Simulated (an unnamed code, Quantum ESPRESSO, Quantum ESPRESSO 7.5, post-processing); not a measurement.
**W(100), 5 layers against a metal electrode**

Wanted: the capacitance of W(100), 5 layers by the effective screening medium.

Method: plane-wave DFT, PBE, GBRV ultrasoft pseudopotentials (geometry by the unnamed code with PAW datasets; geometry under PBE), in Quantum ESPRESSO 7.5.

**What experiment says.**

“Anisotropic work function of elemental crystals” (2019, arxiv:1902.07811) quotes from earlier work for W (clean (100) face, which reconstructs): work function (clean (100) face, which reconstructs) 4.65 eV.

This is a report of a sequence of runs, with most program output left out.

## (1) Set-up

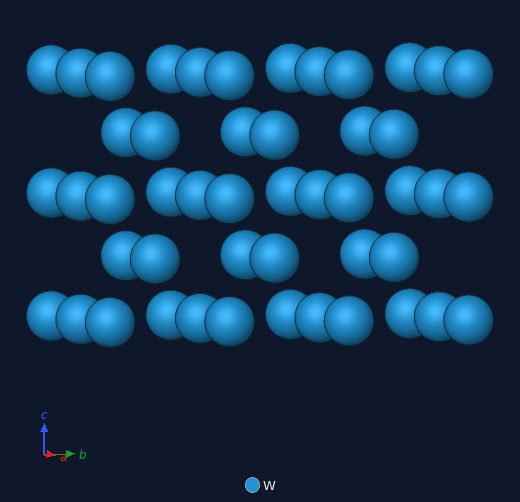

The cell as given, from the side, with the c axis up (tungsten blue). 2×3×1 cells are drawn. Some periodic images of atoms are drawn too.

The cell holds 5 atoms: 5 W. Cell: a = 3.160 Å, b = 3.160 Å, c = 21.320 Å, α = 90.0°, β = 90.0°, γ = 90.0°. It derives from W. Vacuum lies along c.

## (2) Relaxation with the unnamed code

The geometry comes first, from a plane-wave PAW code, so that the later runs on this slab share one structure.

input.yaml

```yaml
crystal:
  lattice:
    - [3.16, 0.0, 0.0]
    - [0.0, 3.16, 0.0]
    - [0.0, 0.0, 21.32]
  atoms:
    - { symbol: W, position: [0.0, 0.0, 0.351782364] }
    - { symbol: W, position: [0.5, 0.5, 0.425891182] }
    - { symbol: W, position: [0.0, 0.0, 0.5] }
    - { symbol: W, position: [0.5, 0.5, 0.574108818] }
    - { symbol: W, position: [0.0, 0.0, 0.648217636] }
kpoints:
  mp_grid: { grid: [8, 8, 1] }
hamiltonian:
  xc: pbe
scf:
  occupations: { method: fermi_dirac, width: 0.1 }
  convergence: { dr2_threshold: 1.0e-08 }
efield:
  axis: 3
  dipole_correction: true
  ramp_position: 0.97
  ramp_width: 0.04
relax:
  f_tol: 0.01
  constraints: [{ sites: [0, 1, 2] }]
output:
  write_potential: true
  write_density: true
  volumetric_format: npy
```

Launch:

```console
$ dft run input.yaml --threads 4 --pin off --max-ram 8192MiB --backend cpu --events-out ev --progress --plain --runs-dir out
```

The job ended after 17 s (4 threads of Arm Neoverse V1, shared host; peak memory 0.53 GiB).

Step by step:

```
step  energy less that of the first step (eV)  largest force component (eV/Å)
   1                                   0.0000                          1.6397
   2                                   0.0885                          2.4132
   3                                  -0.1183                          0.1300
   4                                  -0.1190                          0.0131
   5                                  -0.1190                          0.0085
```

Relaxation step 2 was tried and not accepted.

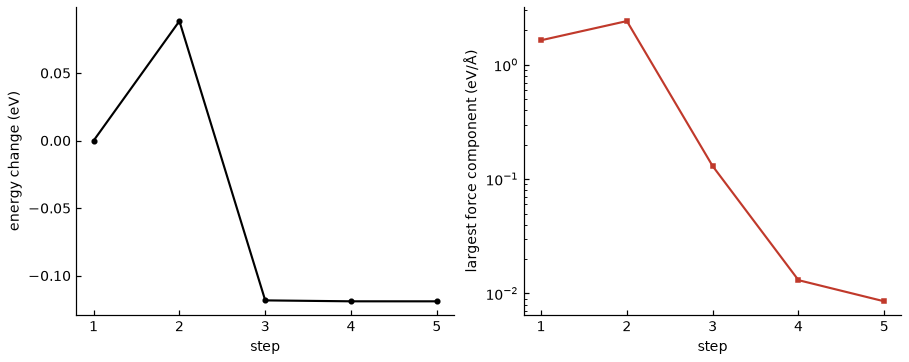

Energy and largest force along the relaxation.

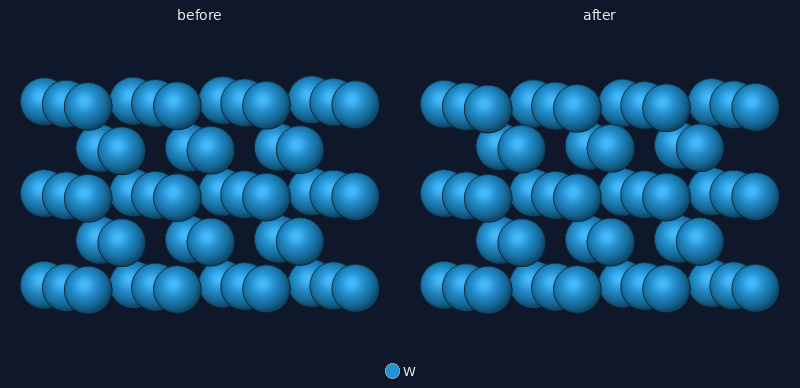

Before and after, at one scale.

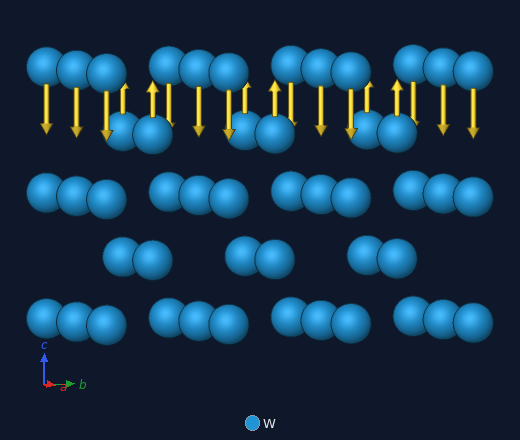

Displacements in the relaxation, exaggerated; the longest in the cell stands for 0.09 Å. 2×3×1 cells are drawn. Some periodic images of atoms are drawn too.

The atoms that moved most (Å):

```
atom     dx     dy      dz  length
  W5  0.000  0.000  -0.088   0.088
  W4  0.000  0.000   0.064   0.064
```

The relaxed structure:

```xyz
5
Lattice="3.1600 0.0000 0.0000 0.0000 3.1600 0.0000 0.0000 0.0000 21.3200" Properties=species:S:1:pos:R:3
W     0.0000    0.0000    7.5000
W     1.5800    1.5800    9.0800
W     0.0000    0.0000   10.6600
W     1.5800    1.5800   12.3043
W     0.0000    0.0000   13.7323
```

The relaxation lowers the energy by 24 meV an atom. Held were the atoms numbered 1, 2 and 3; the forces quoted are those on the free ones.

Read from the output:

| Item | Value |
| --- | --- |
| free energy | -51919.0622 eV |
| energy at zero smearing | -51918.9747 eV |
| smearing term TS | 0.1749 eV |
| Fermi energy | 5.870 eV |
| symmetry operations | 8 |
| work function of the upper face | 4.130 eV |
| work function of the lower face | 4.250 eV |
| dipole along the normal | 0.006655 e·Å |

## (3) Self-consistent run: charge -0.03 e

ESM with bc3 puts vacuum below and a metal electrode at the cell's upper end, z = c/2, which holds the counter charge and sets the zero of potential. tot_charge counts missing electrons, so a negative value adds electrons. The energies and forces that the log prints for charged cells are not used here.

Level of this step: plane-wave DFT, PBE, GBRV ultrasoft pseudopotentials (Quantum ESPRESSO 7.5).

q0.in

```
&control
  prefix = 'q0'
  outdir = './out'
  pseudo_dir = './pseudo'
  calculation = 'scf'
  tprnfor = .true.
/
&system
  ibrav = 0
  nat = 5
  ntyp = 1
  ecutwfc = 40
  ecutrho = 200
  occupations = 'smearing'
  smearing = 'mv'
  degauss = 0.02
  assume_isolated = 'esm'
  esm_bc = 'bc3'
  tot_charge = -0.03
/
&electrons
  conv_thr = 1e-08
  mixing_beta = 0.4
  electron_maxstep = 120
  mixing_mode = 'local-TF'
/
ATOMIC_SPECIES
  W   183.8400  w_pbe_v1.2.uspp.F.UPF
CELL_PARAMETERS angstrom
  3.16000000000000 0.00000000000000 0.00000000000000
  0.00000000000000 3.16000000000000 0.00000000000000
  0.00000000000000 0.00000000000000 21.32000000000000
ATOMIC_POSITIONS crystal
  W   0.000000000000 0.000000000000 -0.122708311880
  W   0.500000000000 0.500000000000 -0.048599493880
  W   0.000000000000 0.000000000000 0.025509324120
  W   0.500000000000 0.500000000000 0.102632675174
  W   -0.000000000000 -0.000000000000 0.169612627077
K_POINTS automatic
  8 8 1 0 0 0
```

Launch:

```console
$ OMP_NUM_THREADS=1 mpirun -n 4 pw.x -nk 4 -in q0.in > q0.out
```

This step gave:

- Fermi energy: -1.526 eV
- vacuum line at the lower end of the cell, over the Fermi level: 4.242 eV
- slope of the potential above: -0.5411 eV/Å
- vacuum line at the upper end of the cell, over the Fermi level: 1.528 eV

The potential energy, planar mean oscillates, so the rows of the table below give means over windows of 1.56 Å about each position, cut where the curve ends. Its maxima inside the range that stand out by 2 % of the span (Å: eV): -1.8: -8.04, -0.2: -8.52, 1.3: -7.76, 2.9: -10.1, 6.1: 3.70. Its minima: -2.5: -10.2, -1.0: -10.8, 0.6: -10.7, 2.2: -10.9, 3.4: -10.6.

Electrostatic potential energy of an electron; zero at the Fermi level. Potential energy, planar mean against z; means over each step:

```
z (Å)  potential energy, planar mean (eV)
-9.88                                4.24
-8.32                                4.24
-6.76                                4.23
-5.20                                4.01
-3.64                               -1.45
-2.08                               -9.15
-0.52                               -9.62
 1.04                               -9.25
 2.60                               -10.4
 4.16                               -5.44
 5.72                                3.34
 7.28                                3.31
 8.84                                2.51
10.40                                1.84
```

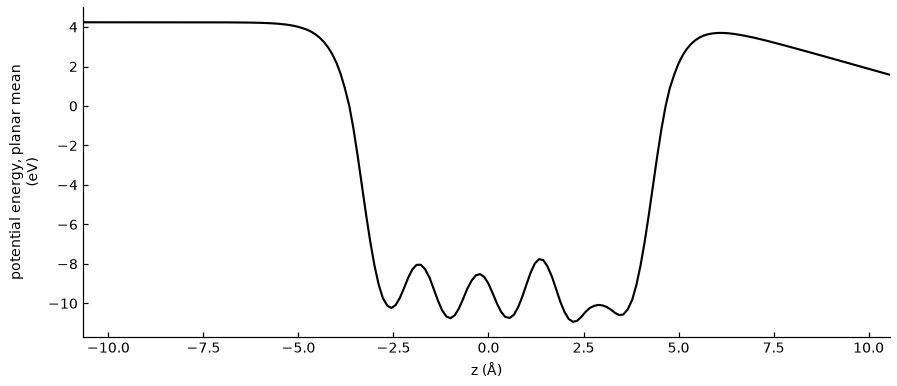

Potential energy, planar mean against z.

The run needed 30 iterations to bring the estimated error under 1e-08 Ry.

Inside the slab this potential holds the local part of the pseudopotentials, which can be repulsive at the nuclei; only its value in the vacuum has a meaning of its own.

Gauss's law asks for a slope of 180.95 q/A = -0.544 eV/Å in the gap; the run gives -0.541.

## (4) Self-consistent run: charge -0.015 e

The charge is stepped; where the run before has converged, its density is the start.

q1.in, as its differences from the input of step 3:

```diff
@@ -1,3 +1,3 @@
 &control
-  prefix = 'q0'
+  prefix = 'q1'
   outdir = './out'
@@ -18,3 +18,3 @@
   esm_bc = 'bc3'
-  tot_charge = -0.03
+  tot_charge = -0.015
 /
@@ -25,2 +25,3 @@
   mixing_mode = 'local-TF'
+  startingpot = 'file'
 /
```

Launch:

```console
$ cp -r out/q0.save out/q1.save
$ OMP_NUM_THREADS=1 mpirun -n 4 pw.x -nk 4 -in q1.in > q1.out
```

Hardware: 4 MPI ranks.

This step gave:

| Quantity | Value |
| --- | --- |
| Fermi energy | -2.812 eV |
| vacuum line at the lower end of the cell, over the Fermi level | 4.241 eV |
| slope of the potential above | -0.2706 eV/Å |
| vacuum line at the upper end of the cell, over the Fermi level | 2.812 eV |

The electrode's potential over the Fermi level goes from 1.528 to 2.812 eV, the far face's from 4.242 to 4.241 eV.

## (5) Self-consistent run

q2.in, as its differences from the input of step 4:

```diff
@@ -1,3 +1,3 @@
 &control
-  prefix = 'q1'
+  prefix = 'q2'
   outdir = './out'
@@ -18,3 +18,3 @@
   esm_bc = 'bc3'
-  tot_charge = -0.015
+  tot_charge = 0.0
 /
```

Launch:

```console
$ cp -r out/q1.save out/q2.save
$ OMP_NUM_THREADS=1 mpirun -n 4 pw.x -nk 4 -in q2.in > q2.out
```

This step gave:

```
Fermi energy                                                   : -4.134 eV
vacuum line at the lower end of the cell, over the Fermi level : 4.245 eV
slope of the potential above                                   : 8.41e-5 eV/Å
vacuum line at the upper end of the cell, over the Fermi level : 4.134 eV
```

The run needed 36 iterations to bring the estimated error under 1e-08 Ry.

The electrode's potential over the Fermi level goes from 2.812 to 4.134 eV, the far face's from 4.241 to 4.245 eV.

## (6) Self-consistent run: charge 0.015 e

q3.in, as its differences from the input of step 5:

```diff
@@ -1,3 +1,3 @@
 &control
-  prefix = 'q2'
+  prefix = 'q3'
   outdir = './out'
@@ -18,3 +18,3 @@
   esm_bc = 'bc3'
-  tot_charge = 0.0
+  tot_charge = 0.015
 /
```

Launch:

```console
$ cp -r out/q2.save out/q3.save
$ OMP_NUM_THREADS=1 mpirun -n 4 pw.x -nk 4 -in q3.in > q3.out
```

Read from the output:

```
Fermi energy                                                   : -5.482 eV
slope of the potential above                                   : 0.2708 eV/Å
vacuum line at the upper end of the cell, over the Fermi level : 5.482 eV
```

The electrode's potential over the Fermi level goes from 4.134 to 5.482 eV, the far face's from 4.245 to 4.245 eV.

## (7) Self-consistent run: charge 0.03 e

q4.in, as its differences from the input of step 6:

```diff
@@ -1,3 +1,3 @@
 &control
-  prefix = 'q3'
+  prefix = 'q4'
   outdir = './out'
@@ -18,3 +18,3 @@
   esm_bc = 'bc3'
-  tot_charge = 0.015
+  tot_charge = 0.03
 /
```

Launch:

```console
$ cp -r out/q3.save out/q4.save
$ OMP_NUM_THREADS=1 mpirun -n 4 pw.x -nk 4 -in q4.in > q4.out
```

Hardware: 4 MPI ranks.

Read from the output:

| Property | Result |
| --- | --- |
| Fermi energy | -6.852 eV |
| vacuum line at the lower end of the cell, over the Fermi level | 4.242 eV |
| slope of the potential above | 0.5416 eV/Å |
| vacuum line at the upper end of the cell, over the Fermi level | 6.851 eV |

The electrode's potential over the Fermi level goes from 5.482 to 6.851 eV, the far face's from 4.245 to 4.242 eV.

## (8) SCF with pw.x: charge 0.0599 e

q5.in, as its differences from the input of step 7:

```diff
@@ -1,3 +1,3 @@
 &control
-  prefix = 'q4'
+  prefix = 'q5'
   outdir = './out'
@@ -18,3 +18,3 @@
   esm_bc = 'bc3'
-  tot_charge = 0.03
+  tot_charge = 0.0599
 /
```

Launch:

```console
$ cp -r out/q4.save out/q5.save
$ OMP_NUM_THREADS=1 mpirun -n 4 pw.x -nk 4 -in q5.in > q5.out
```

Hardware: 4 MPI ranks.

Numbers from this step:

* Fermi energy: -9.635 eV
* vacuum line at the lower end of the cell, over the Fermi level: 4.241 eV
* slope of the potential above: 1.081 eV/Å
* vacuum line at the upper end of the cell, over the Fermi level: 9.633 eV

The electrode's potential over the Fermi level goes from 6.851 to 9.633 eV, the far face's from 4.242 to 4.241 eV.

Gauss's law asks for a slope of 180.95 q/A = 1.085 eV/Å in the gap; the run gives 1.081.

Each curve counts from the Fermi level of its own run.

The potential energy (potential at -0.03 e) oscillates, so the rows of the table below give means over windows of 1.56 Å about each position, cut where the curve ends. Its maxima inside the range that stand out by 2 % of the span (Å: eV): -1.8: -8.04, -0.2: -8.52, 1.3: -7.76, 2.9: -10.1, 6.1: 3.70. Its minima: -2.5: -10.2, -1.0: -10.8, 0.6: -10.7, 2.2: -10.9, 3.4: -10.6.

The runs together. Potential energy against z; means over each step:

```
z (Å)  potential at -0.03 e (eV)  potential at -0.015 e (eV)  potential at 0 e (eV)  potential at 0.015 e (eV)  potential at 0.03 e (eV)  potential at 0.0599 e (eV)
-9.88                       4.24                        4.24                   4.24                       4.25                      4.24                        4.24
-8.32                       4.24                        4.24                   4.24                       4.24                      4.24                        4.24
-6.76                       4.23                        4.23                   4.24                       4.24                      4.23                        4.23
-5.20                       4.01                        4.01                   4.01                       4.01                      4.01                        4.01
-3.64                      -1.45                       -1.45                  -1.45                      -1.45                     -1.45                       -1.45
-2.08                      -9.15                       -9.15                  -9.14                      -9.14                     -9.15                       -9.15
-0.52                      -9.62                       -9.62                  -9.62                      -9.62                     -9.62                       -9.62
 1.04                      -9.25                       -9.25                  -9.25                      -9.25                     -9.25                       -9.25
 2.60                      -10.4                       -10.4                  -10.4                      -10.4                     -10.4                       -10.4
 4.16                      -5.44                       -5.44                  -5.45                      -5.46                     -5.47                       -5.49
 5.72                       3.34                        3.40                   3.48                       3.56                      3.65                        3.86
 7.28                       3.31                        3.70                   4.11                       4.55                      5.00                        5.96
 8.84                       2.51                        3.30                   4.13                       4.99                      5.86                        7.66
10.40                       1.84                        2.97                   4.13                       5.33                      6.54                        9.01
```

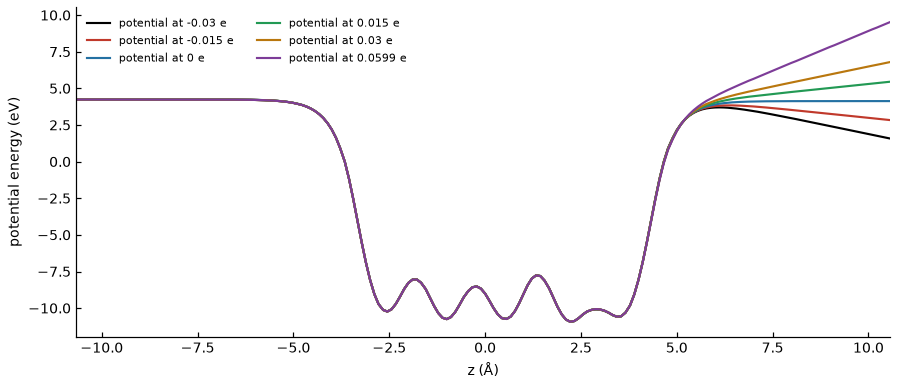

Potential energy, plotted against z.

## (9) Potential against charge, and the capacitance

This step gave:

* mean capacitance (straight-line fit): 1.778 μF/cm²
* effective gap ε₀/C: 4.981 Å

The electrode's potential less the Fermi level by charge of the slab:

```
charge of the slab (1e13 e/cm²)  electrode's potential less the Fermi level (eV)
                          -3.00                                             1.53
                          -1.50                                             2.81
                           0.00                                             4.13
                           1.50                                             5.48
                           3.00                                             6.85
                           6.00                                             9.63
```

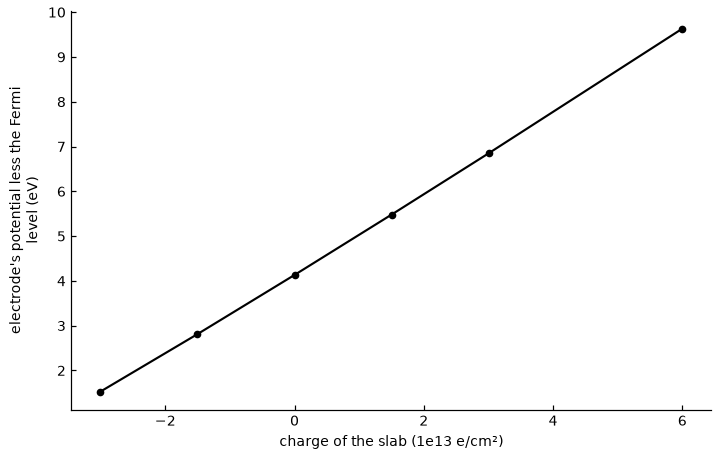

Electrode's potential less the Fermi level, plotted against charge of the slab.

The differential capacitance by charge of the slab:

```
charge of the slab (1e13 e/cm²)  differential capacitance (μF/cm²)
                          -2.25                               1.87
                          -0.75                               1.82
                           0.75                               1.79
                           2.25                               1.76
                           4.50                               1.72
```

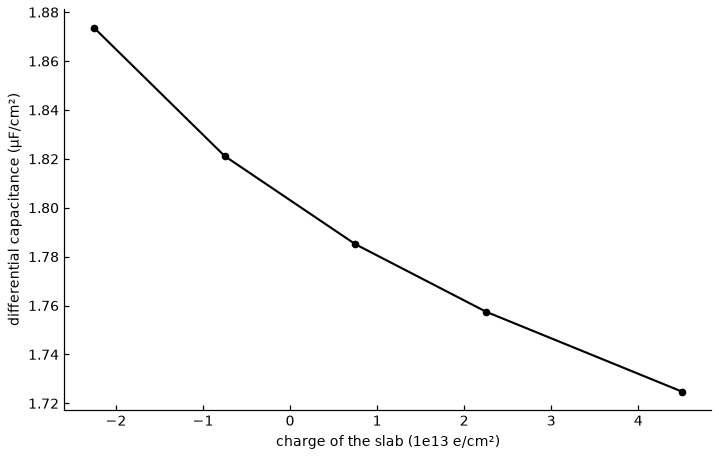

Differential capacitance against charge of the slab.

## (10) SCF with pw.x: constant Fermi level -5.0 eV

GC-SCF turns the question round: the Fermi level is set (gcscf_mu, against the electrode) and the charge is found.

mu0.in, as its differences from the input of step 8:

```diff
@@ -1,3 +1,3 @@
 &control
-  prefix = 'q5'
+  prefix = 'mu0'
   outdir = './out'
@@ -18,10 +18,14 @@
   esm_bc = 'bc3'
-  tot_charge = 0.0599
+  lgcscf = .true.
+  gcscf_mu = -5.0
+  gcscf_conv_thr = 0.001
 /
 &electrons
-  conv_thr = 1e-08
-  mixing_beta = 0.4
-  electron_maxstep = 120
-  mixing_mode = 'local-TF'
-  startingpot = 'file'
+  conv_thr = 1e-09
+  mixing_beta = 0.2
+  electron_maxstep = 160
+  mixing_mode = 'TF'
+  diagonalization = 'rmm-davidson'
+  diago_rmm_conv = .false.
+  diago_full_acc = .true.
 /
```

Launch:

```console
$ OMP_NUM_THREADS=1 mpirun -n 4 pw.x -nk 4 -in mu0.in > mu0.out
```

Read from the output:

- Fermi energy: -5 eV
- charge found by GC-SCF: 0.009645 e
- vacuum line at the lower end of the cell, over the Fermi level: 4.248 eV
- slope of the potential above: 0.1742 eV/Å
- vacuum line at the upper end of the cell, over the Fermi level: 5.000 eV

The potential energy, planar mean oscillates, so the rows of the table below give means over windows of 1 Å about each position, cut where the curve ends. Its maxima inside the range that stand out by 2 % of the span (Å: eV): -1.8: -8.04, -0.2: -8.51, 1.3: -7.76, 2.9: -10.1. Its minima: -2.5: -10.2, -1.0: -10.7, 0.6: -10.7, 2.2: -10.9, 3.4: -10.6.

Electrostatic potential energy of an electron; zero at the Fermi level. Table of potential energy, planar mean by z; means over each step:

```
z (Å)  potential energy, planar mean (eV)
  -10                                4.25
   -9                                4.25
   -8                                4.25
   -7                                4.24
   -6                                4.22
   -5                                3.97
   -4                                1.75
   -3                               -7.29
   -2                               -8.80
   -1                               -10.0
    0                               -9.37
    1                               -9.14
    2                               -9.94
    3                               -10.3
    4                               -7.36
    5                                1.69
    6                                3.94
    7                                4.33
    8                                4.53
    9                                4.71
   10                                4.88
```

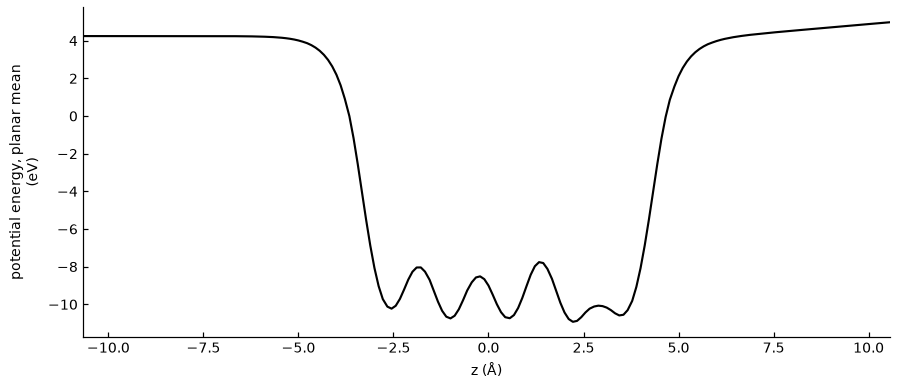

Potential energy, planar mean, plotted against z.

Gauss's law asks for a slope of 180.95 q/A = 0.175 eV/Å in the gap; the run gives 0.174.

## (11) Ground state: constant Fermi level -4.5 eV

mu1.in, as its differences from the input of step 10:

```diff
@@ -1,3 +1,3 @@
 &control
-  prefix = 'mu0'
+  prefix = 'mu1'
   outdir = './out'
@@ -19,3 +19,3 @@
   lgcscf = .true.
-  gcscf_mu = -5.0
+  gcscf_mu = -4.5
   gcscf_conv_thr = 0.001
```

Launch:

```console
$ OMP_NUM_THREADS=1 mpirun -n 4 pw.x -nk 4 -in mu1.in > mu1.out
```

Read from the output:

| Item | Value |
| --- | --- |
| Fermi energy | -4.500 eV |
| charge found by GC-SCF | 0.004089 e |
| vacuum line at the lower end of the cell, over the Fermi level | 4.245 eV |
| slope of the potential above | 0.07390 eV/Å |
| vacuum line at the upper end of the cell, over the Fermi level | 4.500 eV |

Gauss's law asks for a slope of 180.95 q/A = 0.074 eV/Å in the gap; the run gives 0.074.

(Continued in part 2 of 2.)

[Logs are printed without paths, hosts, clocks, repeated set-up lines and the standing remarks that a program may print on its own settings, such as how far it seeks lower states.]

[Hosts, paths, dates, database ids (printed as entryN), source tags and the programs' standing remarks are cut or masked in the printed files.]

[Maps of the electrostatic potential energy from the unnamed code leave out the sawtooth potential of an applied field or a dipole correction, so their vacuum need not be flat; planar profiles and work functions include it.]
